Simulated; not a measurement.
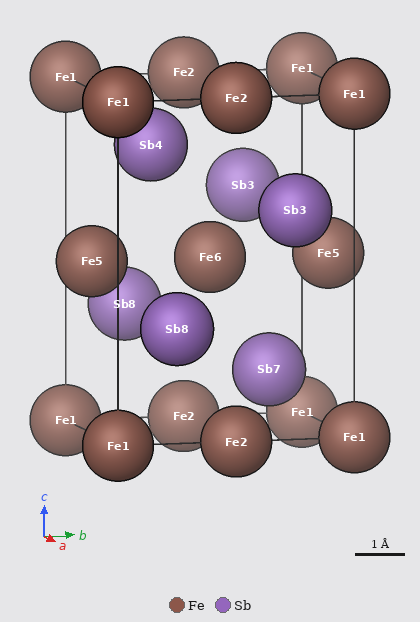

The structure as given in the input (spheres-only view of the cell of the calculation, seen slightly off an axis; atoms are numbered from 1 in the order of the input).

## Single-point calculation of FeSb (part 1 of 2)

FeSb (8 atoms in the cell), computed with DFT r2SCAN, scalar-relativistic, plane waves, PAW, spin-polarised.

The structure derives from an entry of the Crystallography Open Database. Figures and captions count atoms from 1; the log counts them from 0 in places.

The input:
```yaml
crystal:
  lattice:
    - [-4.1259463406, 0.0, 0.0]
    - [0.0, 0.0, -5.050473861]
    - [0.0, -7.1463486912, 0.0]
  atoms:
    - { symbol: Fe, position: [0.0, 0.0, 0.0], spin: 2.5 }
    - { symbol: Fe, position: [0.0, -0.5, 0.0], spin: 2.5 }
    - { symbol: Sb, position: [0.0, -0.25, -0.3333333333] }
    - { symbol: Sb, position: [-0.5, -0.75, -0.1666666667] }
    - { symbol: Fe, position: [0.5, 0.0, 0.5], spin: 2.5 }
    - { symbol: Fe, position: [0.5, -0.5, 0.5], spin: 2.5 }
    - { symbol: Sb, position: [0.5, -0.25, 0.1666666667] }
    - { symbol: Sb, position: [0.0, -0.75, 0.3333333333] }
basis:
  ecutwfc: 500
  ecutrho_ratio: 4
kpoints:
  mp_grid: { grid: [8, 6, 4] }
hamiltonian:
  xc: r2scan
scf:
  occupations: { method: gaussian, width: 0.05 }
  lower_state_search: "off"
output:
  forces: true
  stress: true
  eigenvalues: true
  populations: true
magnetization:
  spin_polarized: true
```

Run as:
```bash
dft run input.yaml --threads 2 --pin off --max-ram 5120MiB --backend cpu --events-out ev --progress --plain --runs-dir out
```

Output:
```
Engine: dft, aarch64-unknown-linux-gnu
Pseudopotentials: kind: paw
Pseudopotential: Fe, paw, valence charge 16, recommended cutoff 500 eV (meta_gga), Fe.paw
Pseudopotential: Sb, paw, valence charge 15, recommended cutoff 500 eV (meta_gga), Sb.paw
Functional definition: r2SCAN
  parameter k0 = 0.174
  parameter k1 = 0.065
  parameter a1 = 4.9479
  exchange = r2scan_x(k0 = k0, k1 = k1, a1 = a1)
  correlation = r2scan_c
Crystal: 8 atoms, lattice volume = 148.916 Å³
Basis set: ecut = 500 eV, 3763 PW (Γ), exchange–correlation on 128×160×216 points (64 copies of the dense FFT grid, shifted against one another)
Bands: 81, of which v1, the nominal top of the filled ones, is band 62 counted from 1 (61 counted from 0)
Symmetry: 16 space group operations
Space group: P63/mmc (ITA 194), of the structure as read, at distance tolerance 5.3e-5 Å
Magnetic group: BNS 194.263 (UNI 1493), of the structure as read, at distance tolerance 5.3e-5 Å
k-points: 60 of 192
Non-local potential: Fe, projectors of the file, l = 0: 3, l = 1: 2, l = 2: 3, l = 3: 1
Non-local potential: Sb, projectors of the file, l = 0: 2, l = 1: 2, l = 2: 2, l = 3: 2
PAW form: soft (Blöchl's): semilocal exchange-correlation on the pseudo side does not see the compensation charge
PAW frozen core: Fe, regenerated for the run's functional (the file was generated under x = pbe(κ = 0.804, μ = 0.2195149727645171), c = pbe(β = 0.06672455060314922))
PAW frozen core: Sb, regenerated for the run's functional (the file was generated under x = pbe(κ = 0.804, μ = 0.2195149727645171), c = pbe(β = 0.06672455060314922))
PAW one-centre angular grid: Fe, 590 points (default); XC on 160 Gauss nodes
PAW one-centre angular grid: Sb, 590 points (default); XC on 160 Gauss nodes
Initial density: superposition of atomic densities (chi_scale 0.1, normalization cell)
Starting moments: Σ|m| = 10 μB on 4 of 8 sites
Initial wavefunctions: pseudopotential atomic-orbital guess
Functional: x = r2scan, c = r2scan; τ floored in thin density (d = 2e-4 eV/Å³)
SCF iter   1: F=-43915.774547 eV  HF=-43941.087534 eV  |F-HF|=2.53e1  |Δ(HF+E_count)|=         —  Δρ=7.83e-2 (↑3.85e-2 ↓7.83e-2)  dr2=2.85e1  dr2_τ=2.03e-1  dr2_m=8.24e-1  M=7.000 μB ∫|m|=8.176 μB  β_m=0.30  ethr=3.10e-3  ⟨swp⟩=5.6  Hψ=36108  notcnv=0  defer=56
preconditioner: auto → Kerker (q_TF=auto, 2.646 Å⁻¹)  [metal: Δε(μ)=0.009 eV  Ē_g=18.731 eV  σ=0.050 eV  W_gap=0.10  n_scr=52 (ndim 8)  ℏωp=29.2 eV  f_vac=0.000  D(μ)=7.98/eV (n_scr^D=78)]
spin=Collinear: Kerker preconditioning applied to the charge; magnetization (m = ρ↑ − ρ↓) channel mixes plain (no charge-response kernel on spin).
SCF iter   2: F=-43937.758665 eV  HF=-43938.379305 eV  |F-HF|=6.21e-1  |Δ(HF+E_count)|=    2.71e0  Δρ=2.71e-2 (↑2.29e-2 ↓2.71e-2)  dr2=2.42e0  dr2_τ=2.02e-2  dr2_m=1.04e-1  M=8.385 μB ∫|m|=9.641 μB  β_m=1.00  ethr=3.10e-3  ⟨swp⟩=3.0  Hψ=18521  notcnv=0  defer=1167  κ⁻¹=1.0e0(r=1)
SCF iter   3: F=-43937.998364 eV  HF=-43938.605778 eV  |F-HF|=6.07e-1  |Δ(HF+E_count)|=   2.26e-1  Δρ=1.51e-2 (↑1.34e-2 ↓1.51e-2)  dr2=1.74e0  dr2_τ=7.62e-3  dr2_m=2.73e-2  M=8.285 μB ∫|m|=10.032 μB  β_m=1.00  ethr=1.95e-3  ⟨swp⟩=2.4  Hψ=14635  notcnv=0  defer=1132  κ⁻¹=5.5e-3(r=2)
SCF iter   4: F=-43938.732969 eV  HF=-43938.489097 eV  |F-HF|=2.44e-1  |Δ(HF+E_count)|=   1.17e-1  Δρ=1.01e-2 (↑8.75e-3 ↓1.01e-2)  dr2=7.31e-2  dr2_τ=5.45e-3  dr2_m=1.07e-1  M=8.692 μB ∫|m|=10.573 μB  β_m=1.00  ethr=1.40e-3  ⟨swp⟩=2.7  Hψ=14070  notcnv=0  defer=1132  κ⁻¹=7.7e-5(r=3)
SCF iter   5: F=-43938.671552 eV  HF=-43938.498607 eV  |F-HF|=1.73e-1  |Δ(HF+E_count)|=   9.51e-3  Δρ=8.90e-3 (↑2.77e-3 ↓8.90e-3)  dr2=1.74e-1  dr2_τ=1.10e-3  dr2_m=2.55e-2  M=8.959 μB ∫|m|=10.864 μB  β_m=1.00  ethr=5.90e-5  ⟨swp⟩=2.2  Hψ=18206  notcnv=0  defer=1095  κ⁻¹=4.1e-5(r=4)
SCF iter   6: F=-43938.772998 eV  HF=-43938.563059 eV  |F-HF|=2.10e-1  |Δ(HF+E_count)|=   6.45e-2  Δρ=2.20e-3 (↑2.20e-3 ↓1.79e-3)  dr2=1.56e-2  dr2_τ=9.72e-5  dr2_m=3.65e-4  M=8.912 μB ∫|m|=10.882 μB  β_m=0.30  ethr=5.90e-5  ⟨swp⟩=2.9  Hψ=16937  notcnv=0  defer=1095  κ⁻¹=1.8e-5(r=5)
SCF iter   7: F=-43938.790685 eV  HF=-43938.675396 eV  |F-HF|=1.15e-1  |Δ(HF+E_count)|=   1.12e-1  Δρ=2.14e-3 (↑2.14e-3 ↓1.35e-3)  dr2=1.97e-3  dr2_τ=6.02e-5  dr2_m=3.65e-3  M=8.991 μB ∫|m|=10.968 μB  β_m=1.00  ethr=1.26e-5  ⟨swp⟩=2.0  Hψ=18222  notcnv=0  defer=1093  κ⁻¹=1.3e-5(r=6)
SCF iter   8: F=-43938.796753 eV  HF=-43938.719920 eV  |F-HF|=7.68e-2  |Δ(HF+E_count)|=   4.45e-2  Δρ=1.45e-3 (↑1.45e-3 ↓1.03e-3)  dr2=1.09e-3  dr2_τ=2.64e-5  dr2_m=1.76e-3  M=9.032 μB ∫|m|=11.035 μB  β_m=1.00  ethr=1.59e-6  ⟨swp⟩=2.0  Hψ=17365  notcnv=0  defer=1093  κ⁻¹=2.2e-7(r=7)
SCF iter   9: F=-43938.800734 eV  HF=-43938.750369 eV  |F-HF|=5.04e-2  |Δ(HF+E_count)|=   3.04e-2  Δρ=1.47e-3 (↑6.81e-4 ↓1.47e-3)  dr2=1.11e-3  dr2_τ=2.59e-5  dr2_m=1.53e-3  M=9.083 μB ∫|m|=11.098 μB  β_m=1.00  ethr=8.77e-7  ⟨swp⟩=2.0  Hψ=16625  notcnv=0  defer=1093  κ⁻¹=3.5e-8(r=8)
SCF iter  10: F=-43938.803527 eV  HF=-43938.769882 eV  |F-HF|=3.36e-2  |Δ(HF+E_count)|=   1.95e-2  Δρ=1.38e-3 (↑3.84e-4 ↓1.38e-3)  dr2=1.66e-3  dr2_τ=2.39e-5  dr2_m=1.02e-3  M=9.127 μB ∫|m|=11.147 μB  β_m=1.00  ethr=8.77e-7  ⟨swp⟩=2.0  Hψ=16576  notcnv=0  defer=1093  κ⁻¹=5.6e-7(r=8)
SCF iter  11: F=-43938.805282 eV  HF=-43938.783319 eV  |F-HF|=2.20e-2  |Δ(HF+E_count)|=   1.34e-2  Δρ=1.31e-3 (↑3.58e-4 ↓1.31e-3)  dr2=1.91e-3  dr2_τ=1.65e-5  dr2_m=8.18e-4  M=9.169 μB ∫|m|=11.189 μB  β_m=1.00  ethr=8.77e-7  ⟨swp⟩=2.0  Hψ=16800  notcnv=0  defer=1093  κ⁻¹=5.5e-8(r=8)
SCF iter  12: F=-43938.803434 eV  HF=-43938.792774 eV  |F-HF|=1.07e-2  |Δ(HF+E_count)|=   9.45e-3  Δρ=1.99e-3 (↑6.67e-4 ↓1.99e-3)  dr2=7.45e-3  dr2_τ=4.32e-5  dr2_m=1.32e-3  M=9.232 μB ∫|m|=11.241 μB  β_m=1.00  ethr=8.77e-7  ⟨swp⟩=2.0  Hψ=16779  notcnv=0  defer=1093  κ⁻¹=3.9e-7(r=8)
SCF iter  13: F=-43938.801234 eV  HF=-43938.798086 eV  |F-HF|=3.15e-3  |Δ(HF+E_count)|=   5.31e-3  Δρ=2.24e-3 (↑9.49e-4 ↓2.24e-3)  dr2=1.24e-2  dr2_τ=6.54e-5  dr2_m=1.16e-3  M=9.293 μB ∫|m|=11.288 μB  β_m=1.00  ethr=8.77e-7  ⟨swp⟩=2.0  Hψ=10229  notcnv=0  defer=1093  κ⁻¹=6.9e-7(r=8)
SCF iter  14: F=-43938.794507 eV  HF=-43938.803010 eV  |F-HF|=8.50e-3  |Δ(HF+E_count)|=   4.92e-3  Δρ=2.92e-3 (↑1.33e-3 ↓2.92e-3)  dr2=2.42e-2  dr2_τ=1.17e-4  dr2_m=1.45e-3  M=9.367 μB ∫|m|=11.338 μB  β_m=1.00  ethr=8.77e-7  ⟨swp⟩=1.5  Hψ=9955  notcnv=0  defer=1093  κ⁻¹=4.2e-6(r=8)
SCF iter  15: F=-43938.797087 eV  HF=-43938.804793 eV  |F-HF|=7.71e-3  |Δ(HF+E_count)|=   1.78e-3  Δρ=2.51e-3 (↑1.39e-3 ↓2.51e-3)  dr2=2.14e-2  dr2_τ=1.04e-4  dr2_m=7.14e-4  M=9.416 μB ∫|m|=11.371 μB  β_m=1.20  ethr=8.77e-7  ⟨swp⟩=1.5  Hψ=10851  notcnv=0  defer=1093
Mixer restart at iter 15: flushing history
spin-set hold released at iteration 15 (site moments' squared step at or under half its running peak, from the soft ceiling on): the magnetisation degrees of freedom join the quasi-Newton model from the next iteration; the mixer history was flushed
SCF iter  16: F=-43938.810809 eV  HF=-43938.804803 eV  |F-HF|=6.01e-3  |Δ(HF+E_count)|=   1.05e-5  Δρ=1.02e-3 (↑1.02e-3 ↓8.99e-4)  dr2=2.75e-3  dr2_τ=2.83e-5  dr2_m=4.89e-5  M=9.399 μB ∫|m|=11.365 μB  β_m=1.20  ethr=8.77e-7  ⟨swp⟩=2.1  Hψ=17590  notcnv=0  defer=1093  κ⁻¹=1.0e0(r=1)
SCF iter  17: F=-43938.811372 eV  HF=-43938.809263 eV  |F-HF|=2.11e-3  |Δ(HF+E_count)|=   4.46e-3  Δρ=8.45e-4 (↑7.00e-4 ↓8.45e-4)  dr2=2.05e-3  dr2_τ=1.27e-5  dr2_m=1.76e-4  M=9.414 μB ∫|m|=11.377 μB  β_m=1.20  ethr=8.77e-7  ⟨swp⟩=2.0  Hψ=17226  notcnv=0  defer=1091  κ⁻¹=3.3e-2(r=2)
SCF iter  18: F=-43938.812265 eV  HF=-43938.811398 eV  |F-HF|=8.66e-4  |Δ(HF+E_count)|=   2.14e-3  Δρ=6.75e-4 (↑4.92e-4 ↓6.75e-4)  dr2=1.14e-3  dr2_τ=5.43e-6  dr2_m=1.74e-4  M=9.456 μB ∫|m|=11.404 μB  β_m=1.20  ethr=8.77e-7  ⟨swp⟩=2.0  Hψ=16586  notcnv=0  defer=1091  κ⁻¹=4.6e-3(r=3)
SCF iter  19: F=-43938.813927 eV  HF=-43938.813568 eV  |F-HF|=3.59e-4  |Δ(HF+E_count)|=   2.17e-3  Δρ=4.55e-4 (↑3.22e-4 ↓4.55e-4)  dr2=2.37e-4  dr2_τ=3.89e-6  dr2_m=4.46e-5  M=9.557 μB ∫|m|=11.460 μB  β_m=1.20  ethr=8.77e-7  ⟨swp⟩=2.0  Hψ=17223  notcnv=0  defer=1091  κ⁻¹=7.6e-4(r=4)
SCF iter  20: F=-43938.814518 eV  HF=-43938.813956 eV  |F-HF|=5.61e-4  |Δ(HF+E_count)|=   3.89e-4  Δρ=5.89e-4 (↑3.08e-4 ↓5.89e-4)  dr2=2.92e-4  dr2_τ=3.77e-6  dr2_m=4.85e-5  M=9.586 μB ∫|m|=11.473 μB  β_m=1.20  ethr=1.91e-7  ⟨swp⟩=2.0  Hψ=16603  notcnv=0  defer=1091  κ⁻¹=2.1e-4(r=5)
SCF iter  21: F=-43938.813696 eV  HF=-43938.813599 eV  |F-HF|=9.62e-5  |Δ(HF+E_count)|=   3.57e-4  Δρ=3.83e-4 (↑2.37e-4 ↓3.83e-4)  dr2=2.67e-4  dr2_τ=3.03e-6  dr2_m=1.30e-5  M=9.588 μB ∫|m|=11.478 μB  β_m=1.20  ethr=1.91e-7  ⟨swp⟩=2.0  Hψ=16619  notcnv=0  defer=1091  κ⁻¹=8.5e-5(r=6)
SCF iter  22: F=-43938.813577 eV  HF=-43938.813540 eV  |F-HF|=3.77e-5  |Δ(HF+E_count)|=   5.97e-5  Δρ=1.48e-4 (↑1.28e-4 ↓1.48e-4)  dr2=9.52e-5  dr2_τ=4.11e-7  dr2_m=5.77e-7  M=9.618 μB ∫|m|=11.491 μB  β_m=1.20  ethr=1.91e-7  ⟨swp⟩=2.0  Hψ=16684  notcnv=0  defer=1091  κ⁻¹=6.9e-5(r=7)
SCF iter  23: F=-43938.813685 eV  HF=-43938.813642 eV  |F-HF|=4.28e-5  |Δ(HF+E_count)|=   1.03e-4  Δρ=9.93e-5 (↑7.47e-5 ↓9.93e-5)  dr2=3.14e-5  dr2_τ=2.22e-7  dr2_m=1.04e-6  M=9.636 μB ∫|m|=11.498 μB  β_m=1.20  ethr=7.68e-8  ⟨swp⟩=2.0  Hψ=10416  notcnv=0  defer=1091  κ⁻¹=5.6e-5(r=8)
SCF iter  24: F=-43938.813714 eV  HF=-43938.813717 eV  |F-HF|=2.90e-6  |Δ(HF+E_count)|=   7.44e-5  Δρ=1.17e-4 (↑4.07e-5 ↓1.17e-4)  dr2=2.18e-5  dr2_τ=2.09e-7  dr2_m=3.18e-6  M=9.645 μB ∫|m|=11.500 μB  β_m=1.20  ethr=2.53e-8  ⟨swp⟩=2.0  Hψ=16147  notcnv=0  defer=1091  κ⁻¹=1.6e-4(r=8)
SCF iter  25: F=-43938.813722 eV  HF=-43938.813722 eV  |F-HF|=1.90e-7  |Δ(HF+E_count)|=   5.19e-6  Δρ=3.69e-5 (↑3.08e-5 ↓3.69e-5)  dr2=4.01e-6  dr2_τ=2.61e-8  dr2_m=6.12e-8  M=9.651 μB ∫|m|=11.502 μB  β_m=1.20  ethr=1.76e-8  ⟨swp⟩=2.0  Hψ=11735  notcnv=0  defer=1091  κ⁻¹=1.7e-4(r=8)
SCF iter  26: F=-43938.813724 eV  HF=-43938.813724 eV  |F-HF|=8.42e-7  |Δ(HF+E_count)|=   1.72e-6  Δρ=2.13e-5 (↑1.96e-5 ↓2.13e-5)  dr2=5.09e-7  dr2_τ=1.50e-8  dr2_m=2.64e-7  M=9.655 μB ∫|m|=11.503 μB  β_m=1.20  ethr=3.24e-9  ⟨swp⟩=2.0  Hψ=13878  notcnv=0  defer=1091  κ⁻¹=1.0e-4(r=8)
SCF iter  27: F=-43938.813725 eV  HF=-43938.813725 eV  |F-HF|=4.28e-7  |Δ(HF+E_count)|=   1.05e-6  Δρ=1.10e-5 (↑8.00e-6 ↓1.10e-5)  dr2=1.92e-7  dr2_τ=1.89e-9  dr2_m=1.60e-8  M=9.654 μB ∫|m|=11.501 μB  β_m=1.20  ethr=4.11e-10  ⟨swp⟩=2.0  Hψ=16090  notcnv=0  defer=1091  κ⁻¹=1.0e-4(r=8)
SCF iter  28: F=-43938.813725 eV  HF=-43938.813725 eV  |F-HF|=1.92e-7  |Δ(HF+E_count)|=   3.61e-7  Δρ=7.69e-6 (↑6.03e-6 ↓7.69e-6)  dr2=8.66e-8  dr2_τ=8.11e-10  dr2_m=2.19e-9  M=9.653 μB ∫|m|=11.501 μB  β_m=1.20  ethr=8.06e-11  ⟨swp⟩=10.9  Hψ=50229  notcnv=0  κ⁻¹=4.9e-5(r=8)
SCF iter  29: F=-43938.813725 eV  HF=-43938.813725 eV  |F-HF|=6.47e-8  |Δ(HF+E_count)|=   2.12e-7  Δρ=4.92e-6 (↑3.99e-6 ↓4.92e-6)  dr2=3.05e-8  dr2_τ=4.48e-10  dr2_m=2.47e-9  M=9.653 μB ∫|m|=11.500 μB  ethr=6.98e-11  ⟨swp⟩=5.0  Hψ=36590  notcnv=0
SCF 1 converged in 29 iterations: F = -43938.813725 eV  dr2 = 3.05e-8
  greatest PAW one-centre occupation: 1.005 electrons in one spin orbital (limit 2), on the Fe atom at site 5 (counted from 0), in its partial waves of l = 1
```

Cost: the r2SCAN single point behind this (8 atoms in its input) took 4.1 min on 2 threads of Arm Neoverse V1, with a peak memory of 1.6 GiB. The host was shared, so the time is rough. The program was a development build.
